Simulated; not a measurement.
# Be (hcp): relaxation for a chemical potential

A reference phase for chemical potentials: Be (hcp).

Calculated with an electronic-structure code; plane-wave PAW DFT, PBE; relaxation of a reference phase for chemical potentials; PAW set soft_1.

## (1) Starting point

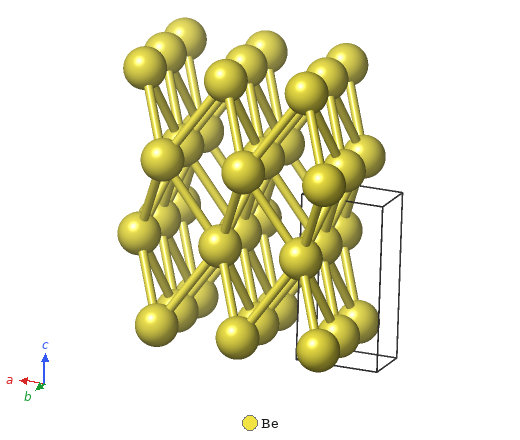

The starting structure, seen from a free direction (beryllium yellow). 3×3×2 cells are drawn.

## (2) Reference phase

Lattice and positions are set free, within the symmetry that the program keeps.

pbe/input.yaml

```yaml
crystal:
  lattice:
    - [2.2866, 0.0, 0.0]
    - [-1.1433, 1.9802536883, 0.0]
    - [0.0, 0.0, 3.5833]
  atoms:
    - { symbol: Be, position: [0.3333333333, 0.6666666667, 0.25] }
    - { symbol: Be, position: [0.6666666667, 0.3333333333, 0.75] }
basis:
  ecutwfc: 420
  xc_grid: 2
hamiltonian:
  xc: pbe
  pseudopotentials: { kind: paw, paw: { folder: soft_1 } }
kpoints:
  mp_grid: { grid: [19, 19, 11] }
scf:
  occupations: { method: fermi_dirac, width: 0.05 }
  max_iter: 150
output:
  forces: true
  stress: true
relax:
  f_tol: 0.01
  max_steps: 60
  cell: {}
checkpoint:
  write: "../pbe.run"
  compress: false
  write_wavefunctions: false
  write_every: 100000
```

Launch:

```bash
$ dft run input.yaml --threads 2 --pin off --max-ram 7536MiB --backend cpu --events-out ev --progress --plain --runs-dir out
```

Numbers of over 12 decimals in the logs are rounded to 6 here.

The log of the run:

```text
[... repeated set-up lines and file paths are left out, and long positions are rounded to six places ...]
Engine: dft, aarch64-unknown-linux-gnu
Pseudopotentials: kind: paw
Pseudopotential: Be, paw, valence charge 2, recommended cutoff 420 eV (normal), soft_1/Be.paw
Functional definition: PBE
  parameter kappa = 0.804
  parameter beta = 0.066725
  exchange = pbe_x(kappa = kappa, mu = beta*pi^2/3)
  correlation = pbe_c(beta = beta)
Crystal: 2 atoms, lattice volume = 16.225 Å³
Basis set: ecut = 420 eV, 311 PW (Γ), exchange–correlation on 32×32×48 points (8 copies of the dense FFT grid, shifted against one another)
Bands: 6, of which v1, the nominal top of the filled ones, is band 2 counted from 1 (1 counted from 0)
Symmetry: 24 space group operations
Space group: P63/mmc (ITA 194), of the structure as read, at distance tolerance 2.5e-5 Å
k-points: 240 of 3971
Non-local potential: Be, projectors of the file, l = 0: 2, l = 1: 2, l = 2: 1
PAW form: soft (Blöchl's): semilocal exchange-correlation on the pseudo side does not see the compensation charge
PAW one-centre angular grid: Be, 110 points (default); XC on 64 Gauss nodes
Initial density: superposition of atomic densities (chi_scale 0.1, normalization cell)
Initial wavefunctions: pseudopotential atomic-orbital guess
Functional: x = pbe(κ = 0.804, μ = 0.219515), c = pbe(β = 0.066725)
SCF iter   1: F=—  HF=-185.569875 eV  |F-HF|=—  |Δ(HF+E_count)|=         —  Δρ=1.41e-2  dr2=2.40e-2  ethr=3.10e-3  ⟨swp⟩=4.5  Hψ=12409  notcnv=0
preconditioner: auto → none  [insulator: Δε(μ)=0.173 eV  Ē_g=12.623 eV  σ=0.050 eV  W_gap=0.69  n_scr=2 (ndim 8)  ℏωp=18.4 eV  f_vac=0.000  D(μ)=0.08/eV (n_scr^D=0)  ε∞_Penn≈3.1]
SCF iter   2: F=—  HF=-185.537109 eV  |F-HF|=—  |Δ(HF+E_count)|=   3.28e-2  Δρ=6.61e-3  dr2=5.10e-3  ethr=6.01e-4  ⟨swp⟩=1.9  Hψ=3773  notcnv=0
SCF iter   3: F=—  HF=-185.528105 eV  |F-HF|=—  |Δ(HF+E_count)|=   9.00e-3  Δρ=1.32e-4  dr2=1.61e-6  ethr=1.27e-4  ⟨swp⟩=1.2  Hψ=1496  notcnv=0
SCF iter   4: F=—  HF=-185.528140 eV  |F-HF|=—  |Δ(HF+E_count)|=   3.45e-5  Δρ=1.21e-5  dr2=9.40e-9  ethr=2.50e-9  ⟨swp⟩=4.0  Hψ=3609  notcnv=0
SCF iter   5: F=-185.528140 eV  HF=-185.528140 eV  |F-HF|=7.17e-11  |Δ(HF+E_count)|=   4.68e-9  Δρ=1.66e-6  dr2=2.37e-10  ethr=2.35e-10  ⟨swp⟩=2.0  Hψ=4087  notcnv=0
SCF 1 converged in 5 iterations: F = -185.528140 eV  dr2 = 2.37e-10
  greatest PAW one-centre occupation: 0.352 electrons in one spin orbital (limit 2), on the Be atom at site 1 (counted from 0), in its partial waves of l = 0
relax step   1: F+E_penalty+E_count = -185.52813971 eV  Δ(F+E_penalty+E_count) = +0.000e0 eV  max|allowed force component| = 1.665e-16 eV/Å  Δτ_max = 0.0000 Å  P = -3.032 GPa  Ω = 16.225 Å³  (5 SCF iters, dr2 threshold 1.00e-7 eV, accepted)
[... the SCF cycles and remarks between the steps are left out from here to the last step ...]
relax step   2: F+E_penalty+E_count = -185.53188359 eV  Δ(F+E_penalty+E_count) = -3.744e-3 eV  max|allowed force component| = 1.573e-16 eV/Å  Δτ_max = 0.0000 Å  P = -1.307 GPa  Ω = 15.978 Å³  energy of the carried Pulay correction = +5.307e-5 eV  (3 SCF iters, dr2 threshold 2.00e-7 eV, accepted)
relax step   3: F+E_penalty+E_count = -185.53261107 eV  Δ(F+E_penalty+E_count) = -7.275e-4 eV  max|allowed force component| = 6.476e-17 eV/Å  Δτ_max = 0.0000 Å  P = +0.137 GPa  Ω = 15.790 Å³  energy of the carried Pulay correction = +9.456e-5 eV  (3 SCF iters, dr2 threshold 2.00e-7 eV, accepted)
relax step   4: F+E_penalty+E_count = -185.53262471 eV  Δ(F+E_penalty+E_count) = -1.364e-5 eV  max|allowed force component| = 7.401e-17 eV/Å  Δτ_max = 0.0000 Å  P = +0.002 GPa  Ω = 15.806 Å³  energy of the carried Pulay correction = +9.093e-5 eV  (3 SCF iters, dr2 threshold 2.00e-7 eV, accepted)
relax step   5: F+E_penalty+E_count = -185.53262540 eV  Δ(F+E_penalty+E_count) = -6.924e-7 eV  max|allowed force component| = 1.388e-16 eV/Å  Δτ_max = 0.0000 Å  P = +0.000 GPa  Ω = 15.806 Å³  energy of the carried Pulay correction = +9.084e-5 eV  (2 SCF iters, dr2 threshold 9.15e-9 eV, accepted)
Initial wavefunctions: pseudopotential atomic-orbital guess (no wavefunctions were taken with the density)
iter 1 solved again at ethr=1.64e-9 eV; its pass at ethr=3.10e-3 eV (dr2=6.55e-8 eV) is discarded
SCF iter   1: F=—  HF=-185.532510 eV  |F-HF|=—  |Δ(HF+E_count)|=         —  Δρ=1.91e-5  dr2=9.20e-9  ethr=1.64e-9  ⟨swp⟩=3.1  Hψ=17084  notcnv=0
SCF iter   2: F=—  HF=-185.532545 eV  |F-HF|=—  |Δ(HF+E_count)|=   3.49e-5  Δρ=1.13e-5  dr2=5.07e-9  ethr=2.30e-10  ⟨swp⟩=2.0  Hψ=1927  notcnv=0
SCF iter   3: F=—  HF=-185.532545 eV  |F-HF|=—  |Δ(HF+E_count)|=   1.04e-8  Δρ=2.13e-6  dr2=3.77e-10  ethr=1.27e-10  ⟨swp⟩=2.0  Hψ=1920  notcnv=0
SCF iter   4: F=—  HF=-185.532545 eV  |F-HF|=—  |Δ(HF+E_count)|=  1.00e-10  Δρ=7.37e-7  dr2=4.26e-11  ethr=9.43e-12  ⟨swp⟩=1.0  Hψ=1440  notcnv=0
SCF iter   5: F=-185.532545 eV  HF=-185.532545 eV  |F-HF|=5.68e-14  |Δ(HF+E_count)|=  1.76e-11  Δρ=3.54e-8  dr2=1.09e-13  ethr=1.00e-12  ⟨swp⟩=4.0  Hψ=3605  notcnv=0
SCF 6 converged in 5 iterations: F = -185.532545 eV  dr2 = 1.09e-13
relax step   6: F+E_penalty+E_count = -185.53254474 eV  Δ(F+E_penalty+E_count) = +8.066e-5 eV  max|allowed force component| = 1.480e-16 eV/Å  Δτ_max = 0.0000 Å  P = -0.006 GPa  Ω = 15.806 Å³  stress off target by 8.87e-3 GPa  SCF on the basis re-selected at this cell (its energy is not comparable with the rows above)  (5 SCF iters)
basis re-selected at this cell: Δ(F+E_penalty+E_count) = +8.066e-5 eV, ΔP = -0.007 GPa vs the last step (what re-selecting the basis moved, of the pressure what is left beyond the Pulay correction that the steps carried, after the strain that the cell walked [...]
SCF converged after 5 iterations
Free energy (F): -185.532545 eV
Harris-Foulkes:  -185.532545 eV  (|F-HF|=5.68e-14)
Internal energy: -185.531891 eV  (E = F + TS)
E sigma→0 (E₀):  -185.532218 eV
Entropy (-TS):   -0.000654 eV (-0.327 meV/atom)
Fermi energy:    8.205399 eV
--- Per-component energies (eV) ---
  E_band       = 12.260269
  E_kinetic    = 42.686352
  E_local      = 6.388052  (includes V_loc(G=0)·N_el)
  E_nonlocal   = 7.587733
  E_hartree    = 0.077289
  E_xc         = -40.866075
  E_vxc        = -41.434980  (∫ρ·V_xc dr)
  E_paw        = -117.904806  (= ΣΔE_a)
  E_vpaw       = -3.121464  (= ΣTr[D̂ρ^β])
  E_aug_tail   = -0.000001  (compensation charges beyond the density's cutoff)
  E_ewald      = -83.500434
  E_smearing   = -0.000654  (= −TS)
  E_closure    = 0.000000  (closes the sum)
  Σ components = -185.532545   (vs F -185.532545, Δ=0.00e0)
--- Forces (eV/Å), atoms counted from 1 ---
  atom   1  Be    -0.00000000     0.00000000     0.00000000
  atom   2  Be    -0.00000000    -0.00000000    -0.00000000
  max |Σ_I F_I| component: 1.11e-16 eV/Å
--- Stress (GPa, compression-positive) ---
       -0.005244      -0.000000       0.000000
       -0.000000      -0.005244       0.000000
        0.000000       0.000000      -0.008872
  P = ⅓ Tr σ = -0.0065 GPa (-0.065 kbar)
--- Relaxed structure (5 steps of the walk, 5 accepted, 1 SCFs on fresh bases) ---
  F+E_penalty+E_count = -185.53254474 eV   max|allowed force component| = 1.480e-16 eV/Å   (the final SCF, on the basis selected at the relaxed cell)
  cell:  # Å, volume = 15.8063 Å³
    - [2.262189, 0, 0.0]
    - [-1.131094, 1.959113, 0.0]
    - [0.0, 0.0, 3.566487]
  atoms:
    - { symbol: Be, position: [0.333333, 0.666667, 0.25] }
    - { symbol: Be, position: [0.666667, 0.333333, 0.75] }
```

It took 6.4 s on 2 threads of Arm Neoverse V2, shared host; peak memory 0.3 GiB; 7 s of CPU time.

The steps of the relaxation:

```csv
step,energy less that of the first step (eV),largest force component (eV/Å),pressure (GPa),volume (Å³)
1,0.0000,0.0000,-3.03,16.23
2,-0.0037,0.0000,-1.31,15.98
3,-0.0045,0.0000,0.14,15.79
4,-0.0045,0.0000,0.00,15.81
5,-0.0045,0.0000,0.00,15.81
6*,-0.0044,0.0000,-0.01,15.81
```

Relaxation steps marked * repeat the geometry before them on a plane-wave basis chosen anew for their cell, so energy and pressure can jump there.

The run keeps the 24 symmetry operations that it works with, so distortions that break them were not tested.

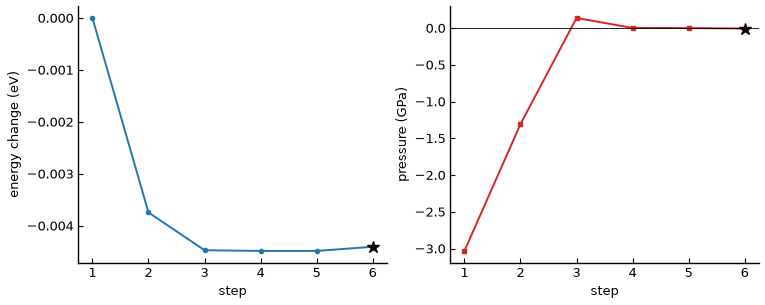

Energy and pressure along the relaxation. Stars mark steps on a basis chosen anew.

| conventional cell, symmetrised | before | after | change |
| --- | --- | --- | --- |
| a (Å) | 2.287 | 2.262 | -1.1 % |
| b (Å) | 2.287 | 2.262 | -1.1 % |
| c (Å) | 3.583 | 3.566 | -0.5 % |
| volume (Å³/atom) | 8.11 | 7.90 | -2.6 % |

The relaxed structure:

```xyz
2
Lattice="2.2622 0.0000 0.0000 -1.1311 1.9591 0.0000 0.0000 0.0000 3.5665" Properties=species:S:1:pos:R:3 pbc="T T T"
Be    0.0000    1.3061    0.8916
Be    1.1311    0.6530    2.6749
```

This step gave:

```yaml
energy_per_atom_on_the_program_s_zero: -92.7661 eV
```

The relaxation ends with a pressure of -0.01 GPa.

## (3) What came out

```
volume per atom, start and end   : 8.11 and 7.90 Å³
cell vectors at the end, lengths : 2.262, 2.262, 3.566 Å
```

The cell shrank by 2.6 % in volume. The energy per atom is on the program's own zero and has a meaning only in differences between runs alike.

[Logs are printed without paths, hosts, clocks, repeated set-up lines and the standing remarks that a program may print on its own settings, such as how far it seeks lower states.]

[Elemental Th, Pa, Ac and Ra were run at their measured lattice, without relaxation.]

[Hosts, paths, dates, database ids (printed as entryN), source tags and the programs' standing remarks are cut or masked in the printed files.]
